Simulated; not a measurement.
# MgF₂: electron bands

Sellaite (MgF₂), tetragonal, space group P4₂/mnm (No. 136); a = 4.698 Å and c = 3.093 Å. The plot shows bands taken from a PBE calculation by the program (a plane-wave cutoff of 420 eV and 6 × 6 × 8 k-points). Dots are the computed points. Zero is the top of the valence band.

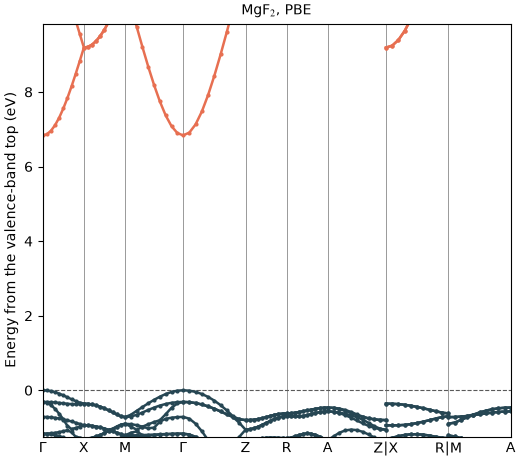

**Where on the path is the highest filled state?** At Γ.

**Where is the bottom of the conduction band?** At Γ.

**Is the gap on this path direct, and how large is it?** Direct, 6.84 eV.

PBE as a rule gives too small a gap, so the measured one is probably larger.

Measured cost: 11 s on 1 × NVIDIA H100 80GB HBM3 (shared by up to 6 runs) with 3 threads of AMD EPYC 7R13 (Zen 3), shared host (SCF and bands, PBE, MgF2, 6 atoms, k-mesh 6×6×8, cutoff 420 eV).
